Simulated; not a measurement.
# MnIr3: energies, forces and stress near the listed structure

A set of self-consistent runs on MnIr3 under distortions that keep the symmetry, other functionals, to map its energy surface near the listed cell.

Method: DFT PBEsol, scalar-relativistic, plane waves, PAW.

1 further run of the same task is left out (it didn't finish).

## Step 1: The structure to begin with

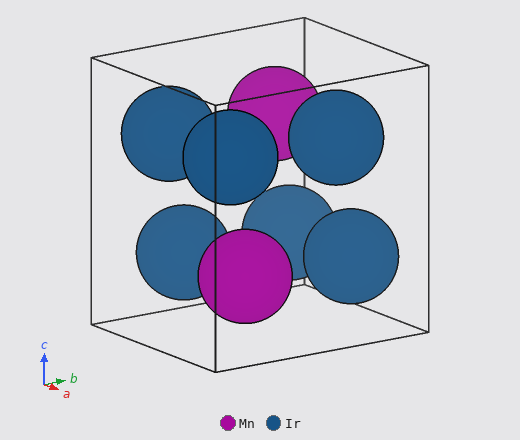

Start, viewed slightly off an axis; manganese purple, iridium blue.

As a file:

```cif
data_structure
_symmetry_space_group_name_H-M 'P6_3/mmc'
_symmetry_Int_Tables_number 194
_cell_length_a 5.4708
_cell_length_b 5.4708
_cell_length_c 4.3291
_cell_angle_alpha 90.000
_cell_angle_beta 90.000
_cell_angle_gamma 120.000
_cell_volume 112.21
loop_
_atom_site_label
_atom_site_type_symbol
_atom_site_symmetry_multiplicity
_atom_site_Wyckoff_symbol
_atom_site_fract_x
_atom_site_fract_y
_atom_site_fract_z
_atom_site_occupancy
Mn1 Mn 2 d 0.33333 0.66667 0.75000 1
Ir1 Ir 6 h 0.16817 0.33635 0.25000 1
```

The structure comes from the Materials Project (structure only).

## Step 2: Functional and cell changed: LDA

The change: strain xx, yy, zz, yz, xz, xy = +1.9, +1.9, +0.4, +0.0, +0.0, +0.0 %; atoms moved by 0.15 Å root mean square, at most 0.17 Å.

File input.yaml:

```yaml
crystal:
  lattice:
    - [5.575058698, 0.0, 0.0]
    - [-2.787529349, 4.8281424601, 0.0]
    - [0.0, 0.0, 4.3466592577]
  atoms:
    - { symbol: Mn, position: [0.3333333333, 0.6666666667, 0.75], spin: 2.5 }
    - { symbol: Mn, position: [0.6666666667, 0.3333333333, 0.25], spin: 2.5 }
    - { symbol: Ir, position: [0.1498943093, 0.2997886186, 0.25], spin: -0.15 }
    - { symbol: Ir, position: [0.7002113814, 0.8501056907, 0.25], spin: -0.15 }
    - { symbol: Ir, position: [0.1498943093, 0.8501056907, 0.25], spin: -0.15 }
    - { symbol: Ir, position: [0.8501056907, 0.7002113814, 0.75], spin: -0.15 }
    - { symbol: Ir, position: [0.2997886186, 0.1498943093, 0.75], spin: -0.15 }
    - { symbol: Ir, position: [0.8501056907, 0.1498943093, 0.75], spin: -0.15 }
basis:
  ecutwfc: 420
kpoints:
  mp_grid: { grid: [6, 6, 8] }
hamiltonian:
  xc: lda
scf:
  occupations: { method: gaussian, width: 0.1 }
output:
  forces: true
  stress: true
  eigenvalues: true
  populations: true
magnetization:
  spin_polarized: true
```

Run with:

```bash
$ dft run input.yaml --threads 1 --pin off --max-ram 2560MiB --backend cpu --events-out ev --progress --plain --runs-dir out
```

Output:

```text
Warning: RAYON_NUM_THREADS=1 ignored (pool sized by the plan → 1); use --threads N
Engine: dft, x86_64-unknown-linux-gnu
Pseudopotentials: kind: paw
Pseudopotential: Mn, paw, valence charge 15, recommended cutoff 420 eV (normal), Mn.paw
Pseudopotential: Ir, paw, valence charge 17, recommended cutoff 420 eV (normal), Ir.paw
Functional definition: SPW92
  exchange = slater_x
  correlation = pw_c
Crystal: 8 atoms, lattice volume = 117.000 Å³
Basis set: ecut = 420 eV, 2283 PW (Γ)
Bands: 83, of which v1, the nominal top of the filled ones, is band 66 counted from 1 (65 counted from 0)
Symmetry: 24 space group operations
Space group: P63/mmc (ITA 194), of the structure as read, at distance tolerance 4.9e-5 Å
Magnetic group: BNS 194.263 (UNI 1493), of the structure as read, at distance tolerance 4.9e-5 Å
k-points: 35 of 288
Non-local potential: Mn, projectors of the file, l = 0: 3, l = 1: 2, l = 2: 3, l = 3: 1
Non-local potential: Ir, projectors of the file, l = 0: 3, l = 1: 2, l = 2: 2, l = 3: 1
PAW form: soft (Blöchl's): semilocal exchange-correlation on the pseudo side does not see the compensation charge
PAW frozen core: Mn, regenerated for the run's functional, and the local potential with it (the file was generated under x = pbe(κ = 0.804, μ = 0.2195149727645171), c = pbe(β = 0.06672455060314922))
PAW frozen core: Ir, regenerated for the run's functional, and the local potential with it (the file was generated under x = pbe(κ = 0.804, μ = 0.2195149727645171), c = pbe(β = 0.06672455060314922))
PAW one-centre angular grid: Mn, 590 points (default); XC on 64 Gauss nodes
PAW one-centre angular grid: Ir, 590 points (default); XC on 64 Gauss nodes
Initial density: superposition of atomic densities (chi_scale 0.1, normalization cell, long waves kept (reshape's long-wave potential 0.01 eV rms))
Starting moments: Σ|m| = 5.9 μB on 8 of 8 sites
Initial wavefunctions: pseudopotential atomic-orbital guess
Functional: x = slater, c = lda
SCF iter   1: F=—  HF=-77661.535768 eV  |F-HF|=—  |Δ(HF+E_count)|=         —  Δρ=5.41e-2 (↑4.11e-2 ↓5.41e-2)  dr2=1.74e1  dr2_m=8.67e-2  M=3.532 μB ∫|m|=4.925 μB  β_m=0.30  ethr=3.10e-3  ⟨swp⟩=5.3  Hψ=17877  notcnv=0  defer=78
Mixer restart at iter 1: flushing history
preconditioner: auto → Kerker (q_TF=auto, 2.784 Å⁻¹)  [metal: Δε(μ)=0.003 eV  Ē_g=6.692 eV  σ=0.100 eV  W_gap=0.02  n_scr=44 (ndim 8)  ℏωp=28.3 eV  f_vac=0.000  D(μ)=12.62/eV (n_scr^D=150)]
spin=Collinear: Kerker preconditioning applied to the charge; magnetization (m = ρ↑ − ρ↓) channel mixes plain (no charge-response kernel on spin).
SCF iter   2: F=—  HF=-77660.638843 eV  |F-HF|=—  |Δ(HF+E_count)|=   8.97e-1  Δρ=3.49e-2 (↑2.47e-2 ↓3.49e-2)  dr2=7.35e0  dr2_m=7.40e-2  M=3.526 μB ∫|m|=4.848 μB  β_m=0.52  ethr=3.10e-3  ⟨swp⟩=2.1  Hψ=8285  notcnv=0  defer=475
SCF iter   3: F=—  HF=-77660.002085 eV  |F-HF|=—  |Δ(HF+E_count)|=   6.37e-1  Δρ=1.70e-2 (↑1.70e-2 ↓8.99e-3)  dr2=5.93e-1  dr2_m=1.32e-1  M=3.877 μB ∫|m|=5.416 μB  β_m=0.50  ethr=3.10e-3  ⟨swp⟩=2.0  Hψ=9037  notcnv=0  defer=461
SCF iter   4: F=—  HF=-77660.090319 eV  |F-HF|=—  |Δ(HF+E_count)|=   8.82e-2  Δρ=1.09e-2 (↑6.48e-3 ↓1.09e-2)  dr2=1.01e-1  dr2_m=4.99e-2  M=3.884 μB ∫|m|=5.482 μB  β_m=0.75  ethr=4.49e-4  ⟨swp⟩=2.1  Hψ=7300  notcnv=0  defer=459
SCF iter   5: F=—  HF=-77660.358610 eV  |F-HF|=—  |Δ(HF+E_count)|=   2.68e-1  Δρ=7.11e-3 (↑4.57e-3 ↓7.11e-3)  dr2=1.83e-2  dr2_m=3.51e-2  M=4.034 μB ∫|m|=5.869 μB  β_m=0.88  ethr=7.65e-5  ⟨swp⟩=2.1  Hψ=10309  notcnv=0  defer=467
SCF iter   6: F=—  HF=-77660.372696 eV  |F-HF|=—  |Δ(HF+E_count)|=   1.41e-2  Δρ=9.78e-3 (↑9.78e-3 ↓2.87e-3)  dr2=1.66e-1  dr2_m=1.33e-2  M=4.180 μB ∫|m|=6.224 μB  β_m=0.94  ethr=1.39e-5  ⟨swp⟩=2.2  Hψ=11191  notcnv=0  defer=471  recentre
SCF iter   7: F=—  HF=-77660.373836 eV  |F-HF|=—  |Δ(HF+E_count)|=   1.14e-3  Δρ=7.92e-4 (↑7.92e-4 ↓5.26e-4)  dr2=1.05e-4  dr2_m=4.52e-4  M=4.097 μB ∫|m|=6.028 μB  β_m=0.97  ethr=1.39e-5  ⟨swp⟩=2.1  Hψ=11159  notcnv=0  defer=479
SCF iter   8: F=—  HF=-77660.373759 eV  |F-HF|=—  |Δ(HF+E_count)|=   7.62e-5  Δρ=6.50e-5 (↑6.50e-5 ↓4.81e-5)  dr2=2.83e-6  dr2_m=2.60e-6  M=4.098 μB ∫|m|=6.035 μB  β_m=0.98  ethr=7.93e-8  ⟨swp⟩=2.0  Hψ=9262  notcnv=0  defer=475
SCF iter   9: F=—  HF=-77660.373763 eV  |F-HF|=—  |Δ(HF+E_count)|=   3.71e-6  Δρ=4.20e-5 (↑4.20e-5 ↓2.28e-5)  dr2=5.20e-7  dr2_m=1.03e-6  M=4.097 μB ∫|m|=6.035 μB  β_m=0.99  ethr=2.14e-9  ⟨swp⟩=2.0  Hψ=8105  notcnv=0  defer=475
SCF iter  10: F=—  HF=-77660.373763 eV  |F-HF|=—  |Δ(HF+E_count)|=   7.68e-8  Δρ=6.47e-6 (↑6.47e-6 ↓3.06e-6)  dr2=1.17e-7  dr2_m=3.89e-9  M=4.097 μB ∫|m|=6.035 μB  β_m=0.99  ethr=3.94e-10  ⟨swp⟩=2.0  Hψ=9328  notcnv=0  defer=475
SCF iter  11: F=—  HF=-77660.373763 eV  |F-HF|=—  |Δ(HF+E_count)|=   3.06e-9  Δρ=9.83e-7 (↑9.83e-7 ↓6.16e-7)  dr2=2.80e-9  dr2_m=5.38e-11  M=4.097 μB ∫|m|=6.035 μB  β_m=1.00  ethr=8.84e-11  ⟨swp⟩=2.0  Hψ=6670  notcnv=0  defer=475
SCF iter  12: F=-77660.373763 eV  HF=-77660.373763 eV  |F-HF|=1.89e-8  |Δ(HF+E_count)|=  3.93e-10  Δρ=1.82e-6 (↑1.82e-6 ↓1.70e-6)  dr2=2.00e-8  dr2_m=1.68e-11  M=4.097 μB ∫|m|=6.035 μB  ethr=2.12e-12  ⟨swp⟩=7.8  Hψ=20586  notcnv=0
SCF 1 converged in 12 iterations: F = -77660.373763 eV  dr2 = 2.00e-8
SCF converged after 12 iterations
Magnetization: 4.0973 μB (68.0487 up, 63.9513 down)
Absolute magnetization: 6.0382 μB (∫|ρ↑−ρ↓|, with the PAW one-centre terms)
Spin contamination: 0.8803 ħ² per cell (⟨S²⟩ above its minimum at these occupations)
Per-site moments (μB) at R_I (Å): [(2.4846863222260667, 1.151795030616146), (2.4846863222260676, 1.151795030616146), (-0.10919261180817216, 1.0341410963986009), (-0.10919261180817241, 1.0341410963986006), (-0.10919261180817237, 1.0341410963986006), (-0.10919261180817239, 1.0341410963986006), (-0.10919261180817179, 1.034141096398601), (-0.1091926118081721, 1.0341410963986006)]
Free energy (F): -77660.373763 eV
Harris-Foulkes:  -77660.373763 eV  (|F-HF|=1.89e-8)
Internal energy: -77660.317368 eV  (E = F + TS)
E sigma→0 (E₀):  -77660.345565 eV
Entropy (-TS):   -0.056395 eV (-7.049 meV/atom)
Fermi energy:    21.716265 eV
--- Per-component energies (eV) ---
  E_band       = -1161.629847
  E_kinetic    = 4345.516077
  E_local      = -11035.097023  (includes V_loc(G=0)·N_el)
  E_nonlocal   = 972.925748
  E_hartree    = 4334.437192
  E_xc         = -1821.944055
  E_vxc        = -2086.734310  (∫ρ·V_xc dr)
  E_paw        = -56204.793840  (= ΣΔE_a)
  E_vpaw       = -2027.118500  (= ΣTr[D̂ρ^β])
  E_aug_tail   = 0.000316  (compensation charges beyond the density's cutoff)
  E_ewald      = -18254.599301
  E_core_change = 3.237519  (= ΣΔE_core)
  E_smearing   = -0.056395  (= −TS)
  E_closure    = 0.000000  (closes the sum)
  Σ components = -77660.373763   (vs F -77660.373763, Δ=0.00e0)
--- Forces (eV/Å), atoms counted from 1 ---
  atom   1  Mn     0.00000000    -0.00000000    -0.00000000
  atom   2  Mn     0.00000000     0.00000000     0.00000000
  atom   3  Ir    -0.00000000     4.37207225     0.00000000
  atom   4  Ir    -3.78632564    -2.18603613    -0.00000000
  atom   5  Ir     3.78632564    -2.18603613    -0.00000000
  atom   6  Ir     0.00000000    -4.37207225    -0.00000000
  atom   7  Ir     3.78632564     2.18603613     0.00000000
  atom   8  Ir    -3.78632564     2.18603613     0.00000000
  max |Σ_I F_I| component: 2.22e-15 eV/Å
--- Stress (GPa, compression-positive) ---
      -15.005808       0.000000       0.000000
        0.000000     -15.005808       0.000000
        0.000000       0.000000      -4.209736
  P = ⅓ Tr σ = -11.4071 GPa (-114.071 kbar)
--- Band table (eV; the first three rows and the last of 70) ---
  k-point 0 ↑: bands = ["-70.9856", "-70.9155", "-70.9155", "-70.9102", "-70.8782", "-70.8782", "-58.2459", "-58.2457", "-28.2457", "-28.2171", "-28.0661", "-27.9181", "-27.9181", "-27.9151", "-27.9151", "-27.8703", "-27.8703", "-27.6347", "-27.5132", "-27.5132", "-27.4811", "-27.4811", "-27.4586", "-27.4586", "-27.4220", "-27.3876", "-27.3113", "-27.3113", "-27.2854", "-27.2836", "-27.2836", "-27.2535", "11.5942", "14.5509", "14.7382", "14.8636", "15.0614", "15.0614", "15.2620", "15.2620", "15.5384", "16.3552", "16.3552", "17.6424", "18.0205", "18.1367", "18.1367", "18.5473", "18.5473", "18.7585", "18.7585", "19.1336", "19.1336", "19.1813", "19.4455", "19.4455", "19.4758", "19.4758", "19.4913", "19.7678", "19.8052", "19.8052", "21.7039", "21.7039", "21.7843", "21.8077", "21.8077", "22.1387", "22.1387", "22.1885", "22.1885", "22.6007", "23.1987", "23.5383", "23.5638", "24.6348", "24.6348", "25.2403", "25.3493", "25.3493", "28.9729", "29.7564", "29.7564"]
  k-point 1 ↑: bands = ["-70.9828", "-70.9141", "-70.9141", "-70.9131", "-70.8796", "-70.8796", "-58.2459", "-58.2457", "-28.2448", "-28.2104", "-28.0499", "-28.0035", "-28.0035", "-27.8945", "-27.8945", "-27.8110", "-27.8110", "-27.6255", "-27.5234", "-27.5234", "-27.4612", "-27.4612", "-27.4590", "-27.4590", "-27.4362", "-27.3972", "-27.3118", "-27.3118", "-27.2857", "-27.2857", "-27.2846", "-27.2659", "11.7626", "14.3622", "14.7407", "14.8961", "14.9080", "14.9080", "15.3429", "15.3429", "15.8773", "16.6223", "16.6223", "17.4186", "17.4472", "17.4472", "17.7954", "18.4932", "18.4932", "18.8430", "18.8430", "19.1562", "19.1562", "19.1864", "19.4455", "19.4455", "19.7622", "19.9897", "19.9897", "20.0954", "20.0954", "20.1740", "21.1445", "21.6540", "21.6540", "21.7972", "21.7972", "21.9998", "21.9998", "22.2160", "22.2160", "22.6218", "23.1571", "23.1756", "23.3478", "24.4540", "24.4540", "25.2075", "25.3600", "25.3600", "29.5470", "29.5470", "29.6947"]
  k-point 2 ↑: bands = ["-70.9746", "-70.9213", "-70.9100", "-70.9100", "-70.8837", "-70.8837", "-58.2459", "-58.2458", "-28.2414", "-28.2046", "-28.0601", "-28.0601", "-27.9892", "-27.9524", "-27.9524", "-27.7020", "-27.7020", "-27.5991", "-27.5293", "-27.5293", "-27.4932", "-27.4600", "-27.4600", "-27.4395", "-27.4395", "-27.4244", "-27.3125", "-27.3125", "-27.2915", "-27.2915", "-27.2848", "-27.2831", "12.2410", "14.1366", "14.7112", "14.7397", "14.7397", "14.9479", "15.5632", "15.5632", "16.4590", "16.5344", "16.5344", "16.6576", "16.9399", "16.9399", "18.2474", "18.4761", "18.4761", "18.8200", "18.8200", "19.0640", "19.2452", "19.2452", "19.5262", "19.5262", "19.7485", "19.9712", "20.4020", "20.4020", "21.1156", "21.1156", "21.3462", "21.5021", "21.5021", "21.5917", "21.5917", "21.8386", "21.8386", "22.2098", "22.3690", "22.3690", "22.6915", "22.7474", "23.1102", "23.9199", "23.9199", "24.9828", "25.2748", "25.2748", "29.0020", "29.0020", "29.5129"]
  k-point 34 ↓: bands = ["-70.9989", "-70.9989", "-70.9530", "-70.9530", "-70.9503", "-70.9503", "-55.6252", "-55.6252", "-28.2342", "-28.2342", "-28.0957", "-28.0957", "-28.0949", "-28.0949", "-27.7869", "-27.7869", "-27.6415", "-27.6415", "-27.6040", "-27.6040", "-27.6029", "-27.6029", "-27.5355", "-27.5355", "-27.5304", "-27.5304", "-24.7948", "-24.7948", "-24.7735", "-24.7735", "-24.7729", "-24.7729", "14.3713", "14.3713", "15.1436", "15.1436", "15.7801", "15.7801", "16.5041", "16.5041", "16.6116", "16.6116", "16.8742", "16.8742", "17.0235", "17.0235", "17.0473", "17.0473", "18.4310", "18.4310", "18.4731", "18.4731", "18.6871", "18.6871", "19.9946", "19.9946", "20.3016", "20.3016", "20.6530", "20.6530", "20.7460", "20.7460", "20.7989", "20.7989", "22.3528", "22.3528", "22.5253", "22.5253", "22.9183", "22.9183", "23.0416", "23.0416", "23.1060", "23.1060", "23.3150", "23.3150", "23.3704", "23.3704", "28.3563", "28.3563", "29.5714", "29.5714", "30.6329"]
--- Löwdin populations: 8 sites ---
  site symbol       q [e]    m [muB]
     0     Mn     14.6555     2.5464
     1     Mn     14.6555     2.5464
     2     Ir     16.8501    -0.1461
     3     Ir     16.8501    -0.1461
     4     Ir     16.8501    -0.1461
     5     Ir     16.8501    -0.1461
     6     Ir     16.8501    -0.1461
     7     Ir     16.8501    -0.1461
  spilling = 0.012033 (of n_electrons = 132.000000)
```

Run time: 29 s. Hardware: 1 thread of AMD EPYC 9R45 (Zen 5), shared host; peak memory 0.81 GiB.

Site by site:

| atom | moment in the atom's sphere (μB) | Löwdin electrons |
| --- | --- | --- |
| Mn1 | 2.48 | 14.66 |
| Mn2 | 2.48 | 14.66 |
| Ir3 | -0.11 | 16.85 |
| Ir4 | -0.11 | 16.85 |
| Ir5 | -0.11 | 16.85 |
| Ir6 | -0.11 | 16.85 |
| Ir7 | -0.11 | 16.85 |
| Ir8 | -0.11 | 16.85 |

The Löwdin counts miss 1.59 of the 132 electrons, which the atomic orbitals do not span, so they are no charges.

(Continued in part 2 of 2.)
